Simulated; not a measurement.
# MoS2: single-point calculation

MoS2 (P6₃/mmc, 6 atoms in the cell), computed with DFT, LDA, all-electron LAPW, scalar-relativistic; levels at fixed fractional wave vectors of a strained or displaced cell, no spin polarisation.

The structure derives from an entry of the Crystallography Open Database. It belongs to a series of runs on one base structure; here: film at in-plane strain -0.005. Figures and captions count atoms from 1; the log counts them from 0 in places.

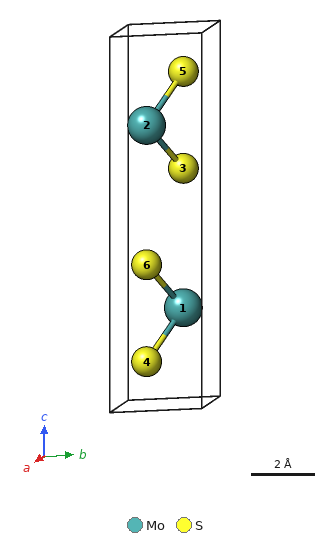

**Figure 1.** The input geometry (ball-and-stick view of the cell of the calculation, seen slightly off an axis; atoms are numbered from 1 in the order of the input). Near neighbours in the crystal (not all of them lie inside the picture): Mo has 6 S at 2.38 Å; S has 3 Mo at 2.38 Å.

Key numbers:

```json
{"quantity": "outcome", "value": "converged"}
{"quantity": "space group (tolerance 0.01 Å)", "value": "P6₃/mmc (194)"}
{"quantity": "electrons in bands (core shells apart)", "value": "116"}
{"quantity": "free energy", "value": "−263456.4734 eV"}
{"quantity": "Fermi energy", "value": "13.046 eV"}
{"quantity": "gap on the k-point mesh", "value": "0.75 eV"}
{"quantity": "pressure", "value": "1.07 GPa"}
{"quantity": "largest force (length of the vector)", "value": "0.005 eV/Å"}
{"quantity": "hardware", "value": "1 thread of Intel Xeon (Sapphire Rapids), 64 GiB of memory available, shared host"}
{"quantity": "wall time", "value": "48 s"}
{"quantity": "peak memory", "value": "0.52 GiB"}
```

Input:
```yaml
crystal:
  lattice:
    - [3.10655766079, 0.0, 0.0]
    - [-1.55327883039, 2.69035785256, 0.0]
    - [0.0, 0.0, 12.09460854705]
  atoms:
    - { symbol: Mo, position: [0.333333333333, 0.666666666667, 0.25] }
    - { symbol: Mo, position: [0.666666666667, 0.333333333333, 0.75] }
    - { symbol: S, position: [0.333333333333, 0.666666666667, 0.621031792857] }
    - { symbol: S, position: [0.666666666667, 0.333333333333, 0.121031792857] }
    - { symbol: S, position: [0.333333333333, 0.666666666667, 0.878968207143] }
    - { symbol: S, position: [0.666666666667, 0.333333333333, 0.378968207143] }
kpoints:
  mp_grid: { grid: [6, 6, 2] }
scf:
  occupations: { method: fixed }
  convergence: { dr2_threshold: 1.0e-10 }
hamiltonian:
  xc: lda
  pseudopotentials: { kind: all_electron, lapw: { basis_error: 0.0005 } }
output:
  forces: true
  stress: true
  eigenstates:
    kpoints:
      - [0.0, 0.0, 0.0]
      - [-0.358827612, 0.179413805, 3.0e-09]
      - [-0.179413807, -0.179413805, 3.0e-09]
      - [-0.179413807, 0.358827612, 3.0e-09]
      - [0.0, 0.0, -0.5]
      - [-0.5, 0.0, 0.0]
      - [-0.5, 0.5, 0.0]
      - [0.0, -0.5, 0.0]
      - [-0.5, 0.0, -0.5]
      - [-0.5, 0.5, -0.5]
      - [0.0, -0.5, -0.5]
  eigenvalues: true
```

Command:
```bash
dft run input.yaml --threads 1 --pin off --max-ram 3072MiB --backend cpu --events-out ev --progress --plain --runs-dir out
```

The program's output:
```
LAPW: plane waves up to 8.741 Å⁻¹, error target 5.0e-4 eV per atom; small_component_spin mean_spin; S in spheres of 1.063 Å, 14 of its electrons in bands, Dirac shells []; Mo in spheres of 1.314 Å, 30 of its electrons in bands, Dirac shells [] (how accurate: hamiltonian.pseudopotentials.lapw.basis_error, Limitations)
Engine: dft, x86_64-unknown-linux-gnu
Pseudopotentials: kind: all_electron
Pseudopotential: Mo, LAPW, valence charge 30, lapw/all_electron/scalar/gaussian/Mo, Koelling and Harmon's equation, gaussian nucleus
Pseudopotential: S, LAPW, valence charge 14, lapw/all_electron/scalar/gaussian/S, Koelling and Harmon's equation, gaussian nucleus
Functional definition: SPW92
  exchange = slater_x
  correlation = pw_c
davidson cushion auto → on  (no smearing: the cushion is to keep the highest requested band from converging to the state above it; pin scf.eigensolver.cushion to override)
Crystal: 6 atoms, lattice volume = 101.084 Å³
Basis set: ecut = 291.0887309610786 eV, 1167 PW (Γ), exchange–correlation at level 2
Bands: 70, of which v1, the nominal top of the filled ones, is band 58 counted from 1 (57 counted from 0)
Symmetry: 24 space group operations
Space group: P63/mmc (ITA 194), of the structure as read, at distance tolerance 4.7e-5 Å
k-points: 14 of 72
Non-local potential: Mo, projectors of the file, none
Non-local potential: S, projectors of the file, none
Initial density: superposition of atomic densities (chi_scale 0.1, normalization cell, long waves kept (reshape's long-wave potential 0.15 eV rms))
Initial wavefunctions: plane waves of lowest kinetic energy (no species holds an atomic orbital)
Functional: x = slater, c = lda
iter 1 solved again at ethr=4.48e-3 eV; its pass at ethr=1.00e-1 eV (dr2=5.19e0 eV) is discarded
SCF iter   1: F=—  HF=-263459.087096 eV  |F-HF|=—  |Δ(HF+E_count)|=         —  Δρ=6.39e-2  dr2=5.20e0  ethr=4.48e-3  ⟨swp⟩=2.0  Hψ=6493  notcnv=0
preconditioner: auto → Resta (q_TF=auto, 2.792 Å⁻¹)  ε∞=5.4  [insulator: Δε(μ)=0.669 eV  Ē_g=10.537 eV  n_scr=40 (ndim 8)  ℏωp=22.2 eV  f_vac=0.054  ε∞_Penn≈5.4]
SCF iter   2: F=—  HF=-263457.592429 eV  |F-HF|=—  |Δ(HF+E_count)|=    1.49e0  Δρ=3.61e-2  dr2=5.35e0  ethr=4.48e-3  ⟨swp⟩=3.0  Hψ=2951  notcnv=0
iter 3 solved again at ethr=4.42e-4 eV; its pass at ethr=4.48e-3 eV (dr2=5.13e-1 eV) is discarded
SCF iter   3: F=—  HF=-263456.648231 eV  |F-HF|=—  |Δ(HF+E_count)|=   9.44e-1  Δρ=1.86e-2  dr2=5.12e-1  ethr=4.42e-4  ⟨swp⟩=2.0  Hψ=4697  notcnv=0
SCF iter   4: F=—  HF=-263456.482190 eV  |F-HF|=—  |Δ(HF+E_count)|=         —  Δρ=3.26e-3  dr2=3.47e-2  ethr=4.41e-4  ⟨swp⟩=3.0  Hψ=2890  notcnv=0
the basis was enlarged: its passes take 4.3 MiB over the memory plan, 1 of 1 planned eigensolver slots
SCF iter   5: F=—  HF=-263456.476513 eV  |F-HF|=—  |Δ(HF+E_count)|=   5.68e-3  Δρ=2.38e-3  dr2=1.38e-2  ethr=2.99e-5  ⟨swp⟩=3.0  Hψ=3018  notcnv=0
SCF iter   6: F=—  HF=-263456.473673 eV  |F-HF|=—  |Δ(HF+E_count)|=   2.84e-3  Δρ=7.88e-4  dr2=1.23e-3  ethr=1.19e-5  ⟨swp⟩=2.0  Hψ=2912  notcnv=0
SCF iter   7: F=—  HF=-263456.473418 eV  |F-HF|=—  |Δ(HF+E_count)|=   2.55e-4  Δρ=1.04e-4  dr2=3.03e-5  ethr=1.06e-6  ⟨swp⟩=2.2  Hψ=2916  notcnv=0
SCF iter   8: F=—  HF=-263456.473421 eV  |F-HF|=—  |Δ(HF+E_count)|=   3.35e-6  Δρ=6.01e-5  dr2=9.39e-6  ethr=2.61e-8  ⟨swp⟩=3.0  Hψ=2970  notcnv=0
SCF iter   9: F=—  HF=-263456.473419 eV  |F-HF|=—  |Δ(HF+E_count)|=   1.63e-6  Δρ=1.26e-5  dr2=3.11e-7  ethr=8.10e-9  ⟨swp⟩=3.0  Hψ=3001  notcnv=0
SCF iter  10: F=—  HF=-263456.473419 eV  |F-HF|=—  |Δ(HF+E_count)|=   7.44e-8  Δρ=2.99e-6  dr2=1.04e-8  ethr=2.68e-10  ⟨swp⟩=2.8  Hψ=2937  notcnv=0
SCF iter  11: F=—  HF=-263456.473419 eV  |F-HF|=—  |Δ(HF+E_count)|=   1.92e-9  Δρ=6.86e-7  dr2=5.18e-10  ethr=1.72e-11 (applied; sched 8.98e-12)  ⟨swp⟩=3.0  Hψ=2977  notcnv=0
SCF iter  12: F=—  HF=-263456.473419 eV  |F-HF|=—  |Δ(HF+E_count)|=  2.33e-10  Δρ=2.95e-7  dr2=2.42e-10  ethr=1.67e-11 (applied; sched 1.00e-12)  ⟨swp⟩=2.0  Hψ=2912  notcnv=0
SCF iter  13: F=-263456.473419 eV  HF=-263456.473419 eV  |F-HF|=0.00e0  |Δ(HF+E_count)|=  1.75e-10  Δρ=6.38e-8  dr2=5.96e-12  ethr=1.67e-11 (applied; sched 1.00e-12)  ⟨swp⟩=2.0  Hψ=2912  notcnv=0
SCF 1 converged in 13 iterations: F = -263456.473419 eV  dr2 = 5.96e-12
```

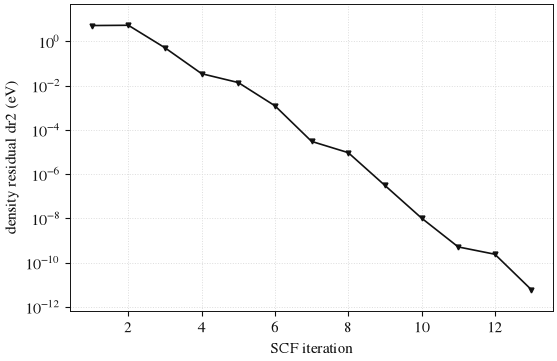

**Figure 2.** Convergence of the self-consistent field: density residual dr2 against the SCF iteration. The residual falls almost steadily, with no more than small rises.

```
NSCF: frozen V_eff on 11 k-points
SCF converged after 13 iterations
Free energy (F): -263456.473419 eV
Harris-Foulkes:  -263456.473419 eV  (|F-HF|=0.00e0)
Internal energy: -263456.473419 eV  (E = F + TS)
E sigma→0 (E₀):  -263456.473419 eV
Fermi energy:    13.046064 eV
--- Per-component energies (eV) ---
  E_band       = -13495.480393
  E_kinetic    = 271536.886476
  E_xc         = -9175.323081
  E_electrostatic = -525818.036815  (all electrons and nuclei)
  E_smearing   = -0.000000  (= −TS)
  E_closure    = 0.000000  (closes the sum)
  E_atoms      = -263407.486209  (free atoms, spherical and without spin; not in F)
  Σ components = -263456.473419   (vs F -263456.473419, Δ=0.00e0)
  Basis errors (estimates in eV, not in F): energy 2.2e-4 per atom: plane waves 2.0e-4 (1.1e-4 summed), levels above the bands 0.0e0, relativity 4.7e-9, radial functions 2.0e-5, core shells 5.1e-7; eigenvalues (radial functions only) 5.1e-7; not estimated: angular momenta, meshes, grids; target (lapw.basis_error) 5.0e-4; muffin-tin radii S 1.063 Å, Mo 1.314 Å
--- Forces (eV/Å), atoms counted from 1 ---
  atom   1  Mo    -0.00000000     0.00000000    -0.00000000
  atom   2  Mo     0.00000000    -0.00000000     0.00000000
  atom   3  S     -0.00000000     0.00000000    -0.00519191
  atom   4  S      0.00000000    -0.00000000    -0.00519191
  atom   5  S     -0.00000000     0.00000000     0.00519191
  atom   6  S      0.00000000    -0.00000000     0.00519191
  max |Σ_I F_I| component: 6.36e-18 eV/Å
--- Stress (GPa, compression-positive) ---
        1.570107      -0.000000       0.000000
        0.000000       1.570107       0.000000
        0.000000       0.000000       0.060970
  P = ⅓ Tr σ = 1.0671 GPa (10.671 kbar)
--- Band table (eV; the first three rows and the last of 14) ---
  k-point 0: bands = ["-362.6309", "-362.6309", "-362.6086", "-362.6086", "-362.6086", "-362.6086", "-205.1909", "-205.1909", "-205.1909", "-205.1909", "-205.1791", "-205.1791", "-205.1668", "-205.1668", "-205.1668", "-205.1668", "-191.8776", "-191.8776", "-191.8776", "-191.8776", "-137.5918", "-137.5918", "-137.5918", "-137.5918", "-137.5918", "-137.5918", "-137.5918", "-137.5918", "-137.5441", "-137.5440", "-137.5440", "-137.5440", "-48.2807", "-48.2807", "-22.5476", "-22.5475", "-22.2324", "-22.2324", "-22.2324", "-22.2324", "-2.1978", "-1.8530", "-0.9392", "-0.3676", "5.7891", "7.0044", "9.1981", "9.7013", "9.7013", "9.7157", "9.7157", "10.8652", "10.8652", "10.9209", "10.9209", "11.6111", "11.8920", "13.0461", "15.2650", "15.2650", "15.2972", "15.2972", "15.4378", "15.4378", "15.6560", "15.6560", "18.7793", "18.8417", "21.1624", "21.7550"]
  k-point 1: bands = ["-362.6309", "-362.6309", "-362.6086", "-362.6086", "-362.6086", "-362.6086", "-205.1909", "-205.1909", "-205.1909", "-205.1909", "-205.1791", "-205.1791", "-205.1668", "-205.1668", "-205.1668", "-205.1668", "-191.8776", "-191.8776", "-191.8776", "-191.8776", "-137.5918", "-137.5918", "-137.5918", "-137.5918", "-137.5918", "-137.5918", "-137.5918", "-137.5918", "-137.5440", "-137.5440", "-137.5440", "-137.5440", "-48.2807", "-48.2807", "-22.5476", "-22.5476", "-22.2324", "-22.2324", "-22.2324", "-22.2324", "-2.0567", "-2.0567", "-0.6267", "-0.6267", "6.2933", "6.2933", "9.7083", "9.7083", "9.7083", "9.7083", "10.2329", "10.2329", "10.8930", "10.8930", "10.8930", "10.8930", "12.7486", "12.7486", "15.2692", "15.2692", "15.2692", "15.2692", "15.5581", "15.5581", "15.5581", "15.5581", "18.8117", "18.8117", "21.4348", "21.4348"]
  k-point 2: bands = ["-362.6309", "-362.6309", "-362.6086", "-362.6086", "-362.6086", "-362.6086", "-205.1909", "-205.1909", "-205.1909", "-205.1909", "-205.1791", "-205.1791", "-205.1668", "-205.1668", "-205.1668", "-205.1668", "-191.8776", "-191.8776", "-191.8776", "-191.8776", "-137.5918", "-137.5918", "-137.5918", "-137.5918", "-137.5918", "-137.5918", "-137.5918", "-137.5918", "-137.5440", "-137.5440", "-137.5440", "-137.5440", "-48.2675", "-48.2675", "-22.5226", "-22.5225", "-22.3571", "-22.3571", "-22.2606", "-22.2606", "-1.7512", "-1.4147", "-0.7230", "-0.2182", "6.2580", "7.4260", "8.5669", "8.8660", "8.9500", "9.6521", "10.1428", "10.1836", "10.2552", "10.3285", "10.9316", "11.6415", "11.9242", "12.2132", "14.5493", "14.9781", "14.9939", "15.1685", "15.2603", "15.3219", "15.8244", "16.0001", "20.3324", "20.4937", "21.6407", "21.8283"]
  k-point 13: bands = ["-362.6309", "-362.6309", "-362.6086", "-362.6086", "-362.6086", "-362.6086", "-205.1909", "-205.1909", "-205.1909", "-205.1909", "-205.1791", "-205.1791", "-205.1668", "-205.1668", "-205.1668", "-205.1668", "-191.8776", "-191.8776", "-191.8776", "-191.8776", "-137.5918", "-137.5918", "-137.5918", "-137.5918", "-137.5918", "-137.5918", "-137.5918", "-137.5918", "-137.5440", "-137.5440", "-137.5440", "-137.5440", "-48.2213", "-48.2213", "-22.5979", "-22.5979", "-22.5430", "-22.5430", "-22.4343", "-22.4343", "0.3979", "0.3979", "0.4397", "0.4397", "6.5711", "6.5711", "7.4185", "7.4185", "8.0296", "8.0296", "8.4496", "8.4496", "9.5282", "9.5282", "10.0490", "10.0490", "12.2868", "12.2868", "14.2405", "14.2405", "15.2153", "15.2153", "16.0669", "16.0669", "17.4587", "17.4587", "19.7715", "19.7715", "20.3399", "20.3399"]
```

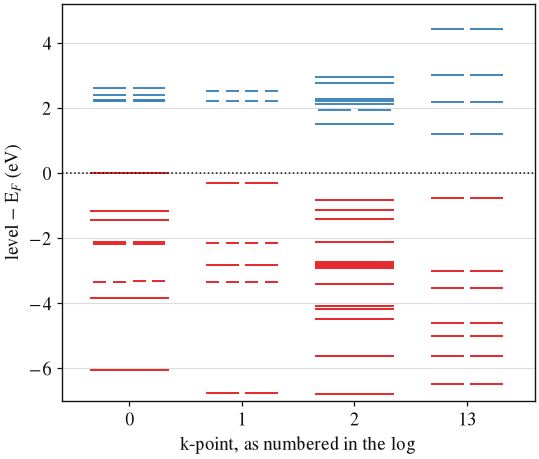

**Figure 3.** Kohn–Sham levels near the Fermi level (dotted) at the few k-points that the log prints; levels within 0.02 eV of each other stand side by side. Among these points the highest filled and lowest empty levels are 1.19 eV apart; the gap on the full mesh, 0.75 eV, has an edge at a point that isn't printed.
